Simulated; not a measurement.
# YbAl3 (Pm-3m): coupling and resistivity by level of theory

Wanted: the spread of λ and resistivity of YbAl3 (Pm-3m) over levels of theory.

Method: DFT PBEsol, scalar-relativistic, plane waves, PAW, in the first sound run; inputs show where later runs differ.

Experimental background.

“Terahertz Electrodynamics of Mixed-Valent YbAl3 and LuAl3 Thin Films” (2020, arxiv:2012.02881) quotes from earlier work for YbAl3 (earlier work on bulk material): Sommerfeld coefficient γ (electronic specific heat coefficient, unit as printed) 40 mJ/(mol K²).

## Step 1: Starting point

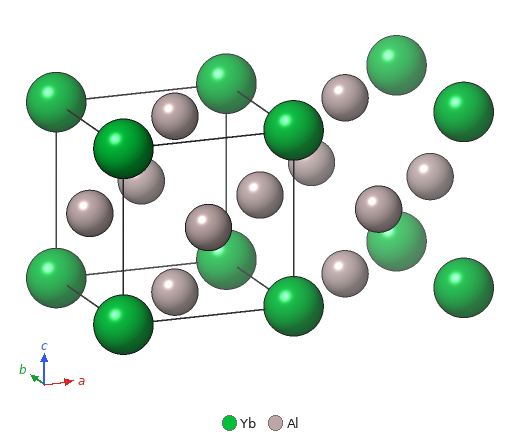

The starting structure, seen slightly off an axis (ytterbium green, aluminium light grey). 2×1×1 cells are drawn. Some periodic images of atoms are drawn too.

## Step 2: Relaxation

The structure is brought to rest under this functional.

input.yaml reads:

```yaml
crystal:
  lattice:
    - [4.2921, 0.0, 0.0]
    - [0.0, 4.2921, 0.0]
    - [0.0, 0.0, 4.2921]
  atoms:
    - { symbol: Yb, position: [0.0, 0.0, 0.0] }
    - { symbol: Al, position: [0.0, 0.5, 0.5] }
    - { symbol: Al, position: [0.5, 0.5, 0.0] }
    - { symbol: Al, position: [0.5, 0.0, 0.5] }
kpoints:
  mp_grid: { grid: [8, 8, 8] }
hamiltonian:
  xc: pbesol
scf:
  occupations: { method: gaussian, width: 0.1 }
output:
  forces: true
  stress: true
  eigenvalues: true
relax:
  adjacent_minimum: "off"
  f_tol: 0.005
  max_steps: 80
  cell: { stress_tol: 0.05 }
```

Command:

```
dft run input.yaml --threads 8 --pin off --max-ram 16384MiB --backend cpu --events-out ev --progress --plain --runs-dir out
```

Numbers of over 12 decimals in the logs are rounded to 6 here.

Log:

```text
[the first part of the log is left out]
  E_aug_tail   = -0.000005  (compensation charges beyond the density's cutoff)
  E_ewald      = -3434.999577
  E_core_change = 1.186611  (= ΣΔE_core)
  E_smearing   = -0.009984  (= −TS)
  E_closure    = -0.000000  (closes the sum)
  Σ components = -15251.660626   (vs F -15251.660626, Δ=0.00e0)
--- Forces (eV/Å), atoms counted from 1 ---
  atom   1  Yb    -0.00000000    -0.00000000     0.00000000
  atom   2  Al     0.00000000     0.00000000     0.00000000
  atom   3  Al    -0.00000000    -0.00000000     0.00000000
  atom   4  Al     0.00000000     0.00000000     0.00000000
  max |Σ_I F_I| component: 3.86e-31 eV/Å
--- Stress (GPa, compression-positive) ---
       -0.037434       0.000000       0.000000
        0.000000      -0.037434      -0.000000
        0.000000      -0.000000      -0.037434
  P = ⅓ Tr σ = -0.0374 GPa (-0.374 kbar)
--- Band table (eV; the first three rows and the last of 35) ---
  k-point 0: bands = ["-40.7402", "-13.0552", "-13.0552", "-13.0552", "0.8472", "7.9058", "7.9058", "8.9225", "8.9225", "8.9225", "9.7549", "9.7549", "9.7549", "9.8294", "10.0787", "10.0787", "10.0787", "11.9096", "13.0150", "13.0150", "13.0150"]
  k-point 1: bands = ["-40.7401", "-13.0676", "-13.0542", "-13.0542", "1.0018", "7.0592", "8.0208", "8.9314", "8.9314", "9.3243", "9.7498", "9.7555", "9.7555", "9.8262", "10.0485", "10.0485", "10.1435", "12.5931", "12.7275", "12.7275", "13.0980"]
  k-point 2: bands = ["-40.7396", "-13.0973", "-13.0518", "-13.0518", "1.4550", "5.7032", "8.3537", "8.9498", "8.9498", "9.6612", "9.7289", "9.7545", "9.7545", "9.8187", "9.9664", "9.9664", "10.5877", "12.3351", "12.3351", "12.9728", "13.3204"]
  k-point 34: bands = ["-40.7369", "-13.1138", "-13.1138", "-13.1138", "5.7433", "5.7433", "5.7433", "6.2809", "8.3022", "8.3022", "8.3022", "9.8253", "9.8253", "9.8253", "9.8628", "9.8628", "9.8628", "9.8983", "11.5608", "15.6250", "15.6250"]
--- Relaxed structure (4 steps of the walk, 4 accepted, 1 SCFs on fresh bases) ---
  F+E_penalty+E_count = -15251.66062614 eV   max|allowed force component| = 3.965e-31 eV/Å   (the final SCF, on the basis selected at the relaxed cell)
  cell:  # Å, volume = 73.0059 Å³
    - [4.179452, 0, 0]
    - [0, 4.179452, 0.0]
    - [0, 0.0, 4.179452]
  atoms:
    - { symbol: Yb, position: [0, 0, 0] }
    - { symbol: Al, position: [0, 0.5, 0.5] }
    - { symbol: Al, position: [0.5, 0.5, 0] }
    - { symbol: Al, position: [0.5, 0, 0.5] }
```

Wall time 3 s (8 threads of Arm Neoverse V2, shared host); peak memory 0.47 GiB.

Relaxation path:

```
step  energy less that of the first step (eV)  largest force component (eV/Å)  pressure (GPa)  volume (Å³)
   1                                   0.0000                          0.0000           -5.13        79.07
   2                                  -0.0768                          0.0000            3.40        70.07
   3                                  -0.1053                          0.0000           -0.42        73.40
   4                                  -0.1060                          0.0000           -0.01        73.01
   5                                  -0.1049                          0.0000           -0.04        73.01
```

The log counts 1 steps on a newly chosen plane-wave basis, not all of them marked here; energy and pressure can jump at such steps.

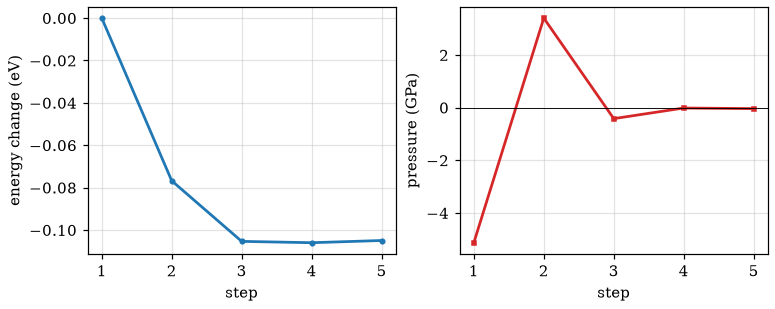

Energy and pressure along the relaxation.

```
conventional cell, symmetrised  before  after  change
                         a (Å)   4.292  4.179  -2.6 %
                         b (Å)   4.292  4.179  -2.6 %
                         c (Å)   4.292  4.179  -2.6 %
              volume (Å³/atom)   19.77  18.25  -7.7 %
```

The relaxed structure:

```cif
data_structure
_symmetry_space_group_name_H-M 'P 1'
_symmetry_Int_Tables_number 1
_cell_length_a 4.1795
_cell_length_b 4.1795
_cell_length_c 4.1795
_cell_angle_alpha 90.000
_cell_angle_beta 90.000
_cell_angle_gamma 90.000
_cell_volume 73.01
loop_
_atom_site_label
_atom_site_type_symbol
_atom_site_fract_x
_atom_site_fract_y
_atom_site_fract_z
_atom_site_occupancy
Yb1 Yb 0.00000 0.00000 0.00000 1
Al2 Al 0.00000 0.50000 0.50000 1
Al3 Al 0.50000 0.50000 0.00000 1
Al4 Al 0.50000 0.00000 0.50000 1
```

Numbers from this step:

```yaml
pressure: -0.03743 GPa
volume_per_atom: 18.25 Å³
metallic_on_mesh: yes
gap_on_the_k_mesh: 0 eV
```

The largest force is now zero by symmetry and the largest stress component 0.037 GPa.

## Step 3: Relaxing tightly for phonons (LDA, PAW)

The cell is relaxed at this level, with tight thresholds.

This step: DFT LDA, scalar-relativistic, plane waves, PAW.

input.yaml reads:

```yaml
crystal:
  lattice:
    - [4.1794522248, 0.0, 0.0]
    - [0.0, 4.1794522248, 0.0]
    - [0.0, 0.0, 4.1794522248]
  atoms:
    - { symbol: Yb, position: [0.0, 0.0, 0.0] }
    - { symbol: Al, position: [0.0, 0.5, 0.5] }
    - { symbol: Al, position: [0.5, 0.5, 0.0] }
    - { symbol: Al, position: [0.5, 0.0, 0.5] }
kpoints:
  mp_grid: { grid: [6, 6, 6] }
hamiltonian:
  xc: lda
scf:
  occupations: { method: methfessel_paxton, width: 0.2 }
output:
  forces: true
  stress: true
  eigenvalues: true
relax:
  adjacent_minimum: "off"
  f_tol: 0.001
  max_steps: 60
  cell: { stress_tol: 0.01 }
```

Log:

```text
[the first part of the log is left out]
  E_aug_tail   = -0.000010  (compensation charges beyond the density's cutoff)
  E_ewald      = -3474.042300
  E_core_change = 2.350915  (= ΣΔE_core)
  E_smearing   = 0.102668  (= −TS)
  E_closure    = -0.000000  (closes the sum)
  Σ components = -15100.940237   (vs F -15100.940237, Δ=0.00e0)
[...]
--- Stress (GPa, compression-positive) ---
       -0.000097      -0.000000      -0.000000
       -0.000000      -0.000097       0.000000
       -0.000000       0.000000      -0.000097
  P = ⅓ Tr σ = -0.0001 GPa (-0.001 kbar)
--- Band table (eV; the first three rows and the last of 20) ---
[...]
--- Relaxed structure (5 steps of the walk, 5 accepted, 2 SCFs on fresh bases) ---
[...]
cell:  # Å, volume = 70.5721 Å³
    - [4.132482, 0, 0]
    - [0, 4.132482, 0.0]
    - [0, 0.0, 4.132482]
  atoms:
    - { symbol: Yb, position: [0, 0, 0] }
    - { symbol: Al, position: [0, 0.5, 0.5] }
    - { symbol: Al, position: [0.5, 0.5, 0] }
    - { symbol: Al, position: [0.5, 0, 0.5] }
```

Run time: 2.6 s. Hardware: 8 threads; peak memory 0.4 GiB; 15 s of CPU time.

The steps of the relaxation:

```
step  energy less that of the first step (eV)  largest force component (eV/Å)  pressure (GPa)  volume (Å³)
   1                                   0.0000                          0.0000           -2.55        73.01
   2                                  -0.0104                          0.0000            2.08        68.90
   3                                  -0.0205                          0.0000           -0.11        70.68
   4                                  -0.0206                          0.0000            0.00        70.59
   5                                  -0.0200                          0.0000           -0.02        70.59
   6                                  -0.0200                          0.0000            0.00        70.57
   7                                  -0.0200                          0.0000            0.00        70.57
```

The log counts 2 steps on a newly chosen plane-wave basis, not all of them marked here; energy and pressure can jump at such steps.

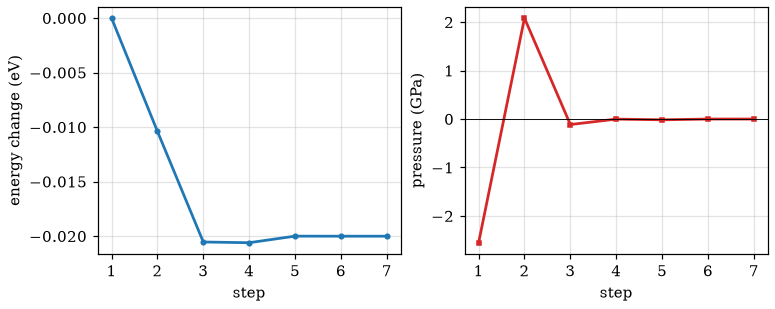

Energy and pressure along the relaxation.

```
conventional cell, symmetrised  before  after  change
                         a (Å)   4.179  4.132  -1.1 %
                         b (Å)   4.179  4.132  -1.1 %
                         c (Å)   4.179  4.132  -1.1 %
              volume (Å³/atom)   18.25  17.64  -3.3 %
```

This step gave:

```
pressure        : -9.72e-5 GPa
volume per atom : 17.64 Å³
```

The largest force is now zero by symmetry and the largest stress component 9.7e-5 GPa, small enough for phonons.

[end of part 1 of 4]

[Logs are printed without paths, hosts, clocks, repeated set-up lines and the standing remarks that a program may print on its own settings, such as how far it seeks lower states.]

[Hosts, paths, dates, database ids (printed as entryN), source tags and the programs' standing remarks are cut or masked in the printed files.]
